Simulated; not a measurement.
# Single-point calculation of LaPd₂B₂C

The run: single-point calculation of LaPd₂B₂C (I4/mmm, 6 atoms in the cell). Method and program: DFT r2SCAN, scalar-relativistic, plane waves, PAW, no spin polarisation.

The structure derives from a Materials Project entry. It belongs to a series of runs on one base structure; here: bands on a fine mesh, Fermi surface. Figures and captions count atoms from 1; the log counts them from 0 in places.

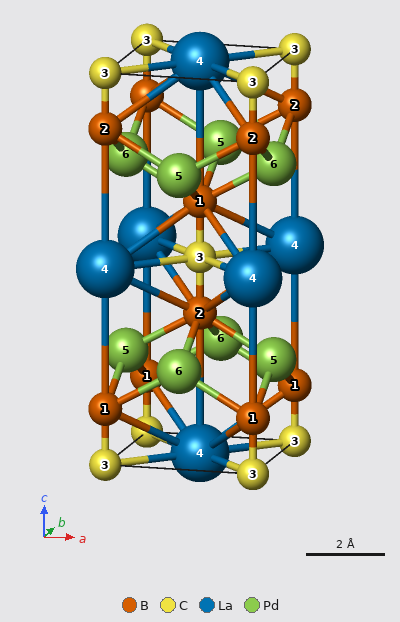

The input geometry (ball-and-stick view of the cell 2 times as large as that of the calculation, set on its symmetry axes, seen slightly off an axis; atoms are numbered from 1 in the order of the input).

## Input
```yaml
crystal:
  lattice:
    - [-1.9821416143, 1.9821416143, 5.1920259898]
    - [1.9821416143, -1.9821416143, 5.1920259898]
    - [1.9821416143, 1.9821416143, -5.1920259898]
  atoms:
    - { symbol: B, position: [0.14241, 0.14241, 0.0] }
    - { symbol: B, position: [0.85759, 0.85759, 0.0] }
    - { symbol: C, position: [0.0, 0.0, 0.0] }
    - { symbol: La, position: [0.5, 0.5, 0.0] }
    - { symbol: Pd, position: [0.75, 0.25, 0.5] }
    - { symbol: Pd, position: [0.25, 0.75, 0.5] }
basis:
  ecutwfc: 500
  ecutrho_ratio: 4
kpoints:
  mp_grid: { grid: [10, 10, 10] }
hamiltonian:
  xc: r2scan
scf:
  occupations: { method: gaussian, width: 0.05 }
output:
  forces: true
  stress: true
  eigenvalues: true
  eigenstates:
    nscf_kmesh: { grid: [16, 16, 16] }
    de_dk: true
    e_range: [-2.5, 2.5]
  write_density: true
  write_potential: true
  elf: true
  volumetric_format: npy
```

Machine: 8 threads of Intel Xeon @ 2.50GHz (Skylake/Cascade Lake), 189 GiB of memory available, shared host.

Command:
```bash
dft run input.yaml --threads 8 --pin off --max-ram 15360MiB --backend cpu --events-out ev --progress --plain --runs-dir out
```

## The program's output
```
Engine: dft, x86_64-unknown-linux-gnu
Pseudopotentials: kind: paw
Pseudopotential: B, paw, valence charge 3, recommended cutoff 500 eV (meta_gga), B.paw
Pseudopotential: C, paw, valence charge 4, recommended cutoff 500 eV (meta_gga), C.paw
Pseudopotential: La, paw, valence charge 11, recommended cutoff 500 eV (meta_gga), La.paw
Pseudopotential: Pd, paw, valence charge 18, recommended cutoff 500 eV (meta_gga), Pd.paw
Functional definition: r2SCAN
  parameter k0 = 0.174
  parameter k1 = 0.065
  parameter a1 = 4.9479
  exchange = r2scan_x(k0 = k0, k1 = k1, a1 = a1)
  correlation = r2scan_c
Crystal: 6 atoms, lattice volume = 81.595 Å³
Basis set: ecut = 500 eV, 2043 PW (Γ), exchange–correlation on 180×180×180 points (64 copies of the dense FFT grid, shifted against one another)
Bands: 35, of which v1, the nominal top of the filled ones, is band 29 counted from 1 (28 counted from 0)
Symmetry: 16 space group operations
Space group: I4/mmm (ITA 139), of the structure as read, at distance tolerance 4.3e-5 Å
k-points: 102 of 1000
Non-local potential: B, projectors of the file, l = 0: 2, l = 1: 2, l = 2: 1
Non-local potential: C, projectors of the file, l = 0: 2, l = 1: 2, l = 2: 1
Non-local potential: La, projectors of the file, l = 0: 3, l = 1: 2, l = 2: 2, l = 3: 3
Non-local potential: Pd, projectors of the file, l = 0: 2, l = 1: 2, l = 2: 2, l = 3: 1
PAW form: soft (Blöchl's): semilocal exchange-correlation on the pseudo side does not see the compensation charge
PAW frozen core: B, regenerated for the run's functional (the file was generated under x = pbe(κ = 0.804, μ = 0.2195149727645171), c = pbe(β = 0.06672455060314922))
PAW frozen core: C, regenerated for the run's functional (the file was generated under x = pbe(κ = 0.804, μ = 0.2195149727645171), c = pbe(β = 0.06672455060314922))
PAW frozen core: La, regenerated for the run's functional (the file was generated under x = pbe(κ = 0.804, μ = 0.2195149727645171), c = pbe(β = 0.06672455060314922))
PAW frozen core: Pd, regenerated for the run's functional (the file was generated under x = pbe(κ = 0.804, μ = 0.2195149727645171), c = pbe(β = 0.06672455060314922))
PAW one-centre angular grid: B, 302 points (default); XC on 160 Gauss nodes
PAW one-centre angular grid: C, 302 points (default); XC on 239 of its mesh's 2573 points in the sphere
PAW one-centre angular grid: La, 974 points (default); XC on 160 Gauss nodes
PAW one-centre angular grid: Pd, 590 points (default); XC on 160 Gauss nodes
Initial density: superposition of atomic densities (neutral atoms: chi_scale 0, normalization atom), corrected by the library's trained network
Initial wavefunctions: pseudopotential atomic-orbital guess
Functional: x = r2scan, c = r2scan; τ floored in thin density (d = 2e-4 eV/Å³)
SCF iter   1: F=—  HF=-20804.379955 eV  |F-HF|=—  |Δ(HF+E_count)|=         —  Δρ=1.95e-2  dr2=5.12e-1  dr2_τ=3.45e-1  ethr=1.77e-3  ⟨swp⟩=5.8  Hψ=13983  notcnv=0
preconditioner: auto → Kerker (q_TF=auto, 2.570 Å⁻¹)  [metal: Δε(μ)=0.007 eV  Ē_g=9.060 eV  σ=0.050 eV  W_gap=0.08  n_scr=32 (ndim 8)  ℏωp=25.7 eV  f_vac=0.000  D(μ)=1.49/eV (n_scr^D=10)]
SCF iter   2: F=—  HF=-20804.431801 eV  |F-HF|=—  |Δ(HF+E_count)|=   5.18e-2  Δρ=7.96e-3  dr2=4.72e-2  dr2_τ=9.15e-3  ethr=8.99e-4  ⟨swp⟩=2.7  Hψ=6010  notcnv=0  defer=213
SCF iter   3: F=—  HF=-20804.427525 eV  |F-HF|=—  |Δ(HF+E_count)|=   4.28e-3  Δρ=3.73e-3  dr2=2.13e-2  dr2_τ=4.23e-4  ethr=8.28e-5  ⟨swp⟩=3.5  Hψ=6389  notcnv=0  defer=213
SCF iter   4: F=—  HF=-20804.424416 eV  |F-HF|=—  |Δ(HF+E_count)|=   3.11e-3  Δρ=9.53e-4  dr2=9.19e-4  dr2_τ=5.07e-5  ethr=3.74e-5  ⟨swp⟩=3.7  Hψ=5796  notcnv=0  defer=213
SCF iter   5: F=—  HF=-20804.424379 eV  |F-HF|=—  |Δ(HF+E_count)|=   3.71e-5  Δρ=3.79e-4  dr2=2.90e-4  dr2_τ=1.68e-5  ethr=1.61e-6  ⟨swp⟩=2.0  Hψ=5899  notcnv=0  defer=213
SCF iter   6: F=—  HF=-20804.424342 eV  |F-HF|=—  |Δ(HF+E_count)|=   3.74e-5  Δρ=1.21e-4  dr2=2.10e-5  dr2_τ=6.73e-7  ethr=5.09e-7  ⟨swp⟩=2.0  Hψ=5055  notcnv=0  defer=213
SCF iter   7: F=—  HF=-20804.424341 eV  |F-HF|=—  |Δ(HF+E_count)|=   1.77e-7  Δρ=4.79e-5  dr2=3.59e-6  dr2_τ=1.46e-7  ethr=3.69e-8  ⟨swp⟩=2.0  Hψ=5411  notcnv=0  defer=213
SCF iter   8: F=—  HF=-20804.424353 eV  |F-HF|=—  |Δ(HF+E_count)|=   1.18e-5  Δρ=1.06e-5  dr2=1.61e-7  dr2_τ=1.83e-9  ethr=6.30e-9  ⟨swp⟩=2.0  Hψ=5263  notcnv=0  defer=213
SCF iter   9: F=—  HF=-20804.424353 eV  |F-HF|=—  |Δ(HF+E_count)|=   2.53e-8  Δρ=2.56e-6  dr2=8.55e-9  dr2_τ=4.36e-10  ethr=2.82e-10  ⟨swp⟩=2.0  Hψ=5462  notcnv=0  defer=213
SCF iter  10: F=—  HF=-20804.424353 eV  |F-HF|=—  |Δ(HF+E_count)|=   1.45e-9  Δρ=7.34e-7  dr2=5.21e-10  dr2_τ=2.38e-11  ethr=1.50e-11  ⟨swp⟩=2.0  Hψ=4899  notcnv=0  defer=213
SCF iter  11: F=—  HF=-20804.424353 eV  |F-HF|=—  |Δ(HF+E_count)|=  1.75e-10  Δρ=1.74e-7  dr2=3.01e-11  dr2_τ=1.72e-12  ethr=1.00e-12  ⟨swp⟩=2.0  Hψ=5544  notcnv=0  defer=213
SCF iter  12: F=-20804.424353 eV  HF=-20804.424353 eV  |F-HF|=7.28e-12  |Δ(HF+E_count)|=  7.28e-12  Δρ=3.79e-8  dr2=1.32e-12  dr2_τ=1.09e-13  ethr=1.00e-12  ⟨swp⟩=12.6  Hψ=20040  notcnv=0
SCF 1 converged in 12 iterations: F = -20804.424353 eV  dr2 = 1.32e-12
  greatest PAW one-centre occupation: 1.003 electrons in one spin orbital (limit 2), on the Pd atom at site 5 (counted from 0), in its partial waves of l = 0
```

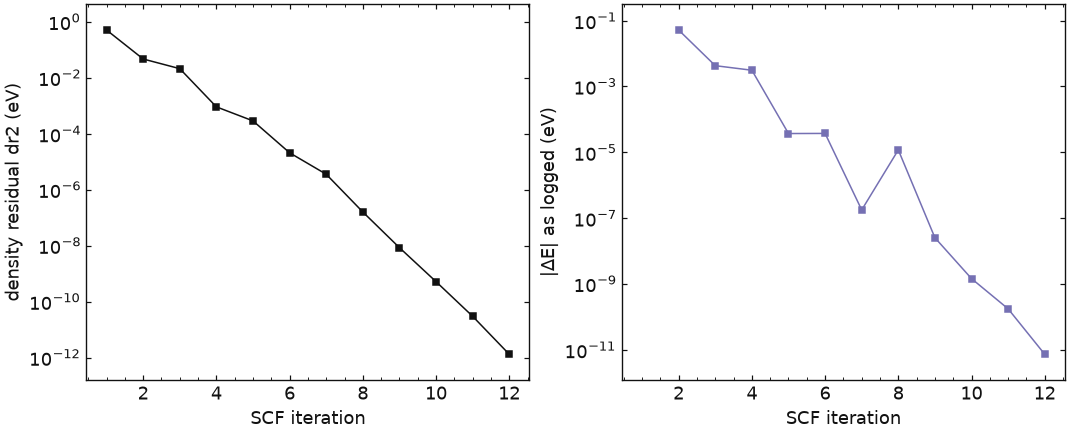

Convergence of the self-consistent field: density residual dr2 and size of the energy change against the SCF iteration. The residual falls at every step.

```
NSCF: frozen V_eff on 349 k-points
SCF converged after 12 iterations
Free energy (F): -20804.424353 eV
Harris-Foulkes:  -20804.424353 eV  (|F-HF|=7.28e-12)
Internal energy: -20804.422274 eV  (E = F + TS)
E sigma→0 (E₀):  -20804.423314 eV
Entropy (-TS):   -0.002079 eV (-0.347 meV/atom)
Fermi energy:    15.311172 eV
--- Per-component energies (eV) ---
  E_band       = -439.848959
  E_kinetic    = 1405.188816
  E_local      = -5668.942427  (includes V_loc(G=0)·N_el)
  E_nonlocal   = 575.823802
  E_hartree    = 2371.189316
  E_xc         = -563.957285
  E_vxc        = -775.938369  (∫ρ·V_xc dr)
  E_paw        = -13241.407152  (= ΣΔE_a)
  E_vpaw       = -768.952550  (= ΣTr[D̂ρ^β])
  E_aug_tail   = 0.000220  (compensation charges beyond the density's cutoff)
  E_vtau       = 50.592832  (kinetic-family band-sum trace: ∫τ·v_τ [+ j·A + Jᵃ·Aᵃ] dr)
  E_ewald      = -5681.420246
  E_core_change = -0.897319  (= ΣΔE_core)
  E_smearing   = -0.002079  (= −TS)
  E_closure    = 0.000000  (closes the sum)
  Σ components = -20804.424353   (vs F -20804.424353, Δ=0.00e0)
--- Forces (eV/Å), atoms counted from 1 ---
  atom   1  B      0.00000000    -0.00000000     0.01496491
  atom   2  B      0.00000000     0.00000000    -0.01496491
  atom   3  C     -0.00000000     0.00000000     0.00000000
  atom   4  La    -0.00000000     0.00000000    -0.00000000
  atom   5  Pd     0.00000000     0.00000000     0.00000000
  atom   6  Pd     0.00000000    -0.00000000     0.00000000
  max |Σ_I F_I| component: 2.08e-17 eV/Å
--- Stress (GPa, compression-positive) ---
       -1.554786      -0.000000      -0.000000
       -0.000000      -1.554786       0.000000
        0.000000       0.000000      -2.453975
  P = ⅓ Tr σ = -1.8545 GPa (-18.545 kbar)
--- Band table (eV; the first three rows and the last of 102) ---
  k-point 0: bands = ["-72.3560", "-72.3245", "-37.3366", "-37.3366", "-37.2286", "-37.1890", "-37.1614", "-37.1614", "-18.5107", "-1.9442", "-1.7002", "-1.7002", "1.3932", "5.9636", "6.7322", "8.9742", "9.7244", "9.7244", "9.8841", "11.5758", "11.8522", "11.8522", "12.1866", "13.1007", "13.4747", "13.4747", "14.1297", "14.1297", "14.1961", "14.8929", "16.6850", "17.6719", "17.8581", "17.8729", "17.9821"]
  k-point 1: bands = ["-72.3545", "-72.3260", "-37.3388", "-37.3184", "-37.2267", "-37.1909", "-37.1805", "-37.1597", "-18.5025", "-1.9294", "-1.8530", "-1.7460", "1.6489", "5.9604", "6.9293", "9.0563", "9.4501", "9.8438", "10.0840", "11.5160", "11.7265", "11.7318", "12.1292", "12.8609", "13.1399", "13.1673", "13.3463", "14.2272", "14.7892", "15.4630", "16.5771", "17.7326", "17.8736", "17.8825", "17.9322"]
  k-point 2: bands = ["-72.3505", "-72.3299", "-37.3445", "-37.2705", "-37.2303", "-37.2217", "-37.1958", "-37.1554", "-18.4811", "-2.1096", "-1.8926", "-1.8638", "2.0553", "5.9565", "7.4516", "9.0956", "9.3518", "10.1678", "10.4434", "11.1242", "11.3047", "11.4167", "11.9429", "12.4441", "12.4567", "12.9054", "13.2033", "14.3186", "15.0371", "15.9794", "16.5464", "17.8365", "17.8536", "17.8820", "17.8923"]
  k-point 101: bands = ["-72.3560", "-72.3245", "-37.3366", "-37.3366", "-37.2288", "-37.1890", "-37.1614", "-37.1614", "-18.5074", "-2.0513", "-1.6904", "-1.6904", "1.5382", "5.3810", "7.8006", "8.6193", "9.7482", "9.7482", "9.8931", "11.0613", "11.0613", "11.6880", "12.7256", "13.1003", "13.2985", "13.2985", "14.0387", "14.1961", "16.0840", "16.8410", "16.8410", "17.4249", "17.8913", "17.9045", "18.1811"]
--- Fermi surface from the table of eigenstates, both spin states counted (twice the sheets' area in a run without spin) ---
  How far the three rows differ hints at the mesh's error and does not bound it.
  reading                E - E_F (eV)   area (Å⁻²)  resistivity times mean free path along x, y, z (Ω·m²), under one mean free path over the surface
  by tetrahedra                0.0129       21.015  1.2441e-15  1.2441e-15  2.1995e-15
  by the states' slopes        0.0019       22.734  1.2098e-15  1.2098e-15  1.7308e-15
  on every second point        0.0470       20.635  1.2824e-15  1.2824e-15  2.1493e-15
```

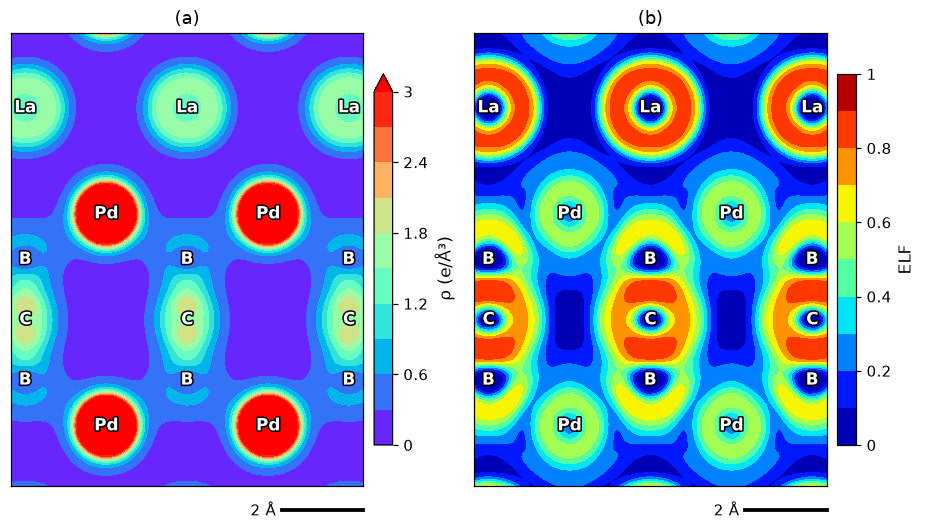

(a) valence charge density (pseudo); (b) ELF on the (100) plane of the conventional cell. The section cuts through B, C, La and Pd sites. B–C (1.48 Å): ρ at the midpoint is about 1.5 e/Å³; the ELF peaks at about 0.90 between the atoms, which marks localised, shared-pair bonding. B–Pd (2.28 Å): the density is about 0.54 e/Å³ at the midpoint, with its minimum of 0.47 e/Å³ about 1.0 Å from B; the ELF is about 0.30 at the midpoint. Away from the nuclei the density in this plane falls to 0.06 e/Å³ at its lowest. The strong features right at La and Pd lie inside the PAW spheres (semicore, d or f shells) and say nothing about bonding. Core electrons are frozen (PAW), so the fields are smoothed inside the atomic spheres.

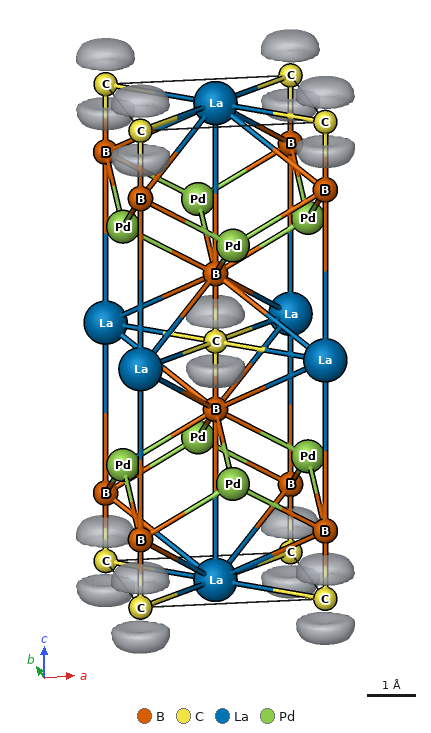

Isosurface of the electron localisation function at 0.8 (grey), seen slightly off an axis. Core shells and regions of very low density are left out. Sticks mark near contacts. The outline is the cell set on symmetry axes. Values along the shortest contacts: B–Pd (2.28 Å): the ELF is about 0.30 at the midpoint.

## Summary

```csv
quantity,value
outcome,converged
space group (tolerance 0.01 Å),I4/mmm (139)
electrons treated,57
free energy,−20804.4244 eV
Fermi energy,15.311 eV
gap on the k-point mesh,none (metallic)
pressure,−1.85 GPa
largest force (length of the vector),0.015 eV/Å
wall time,36 s (CPU time 4.1 min)
peak memory,1.3 GiB
```
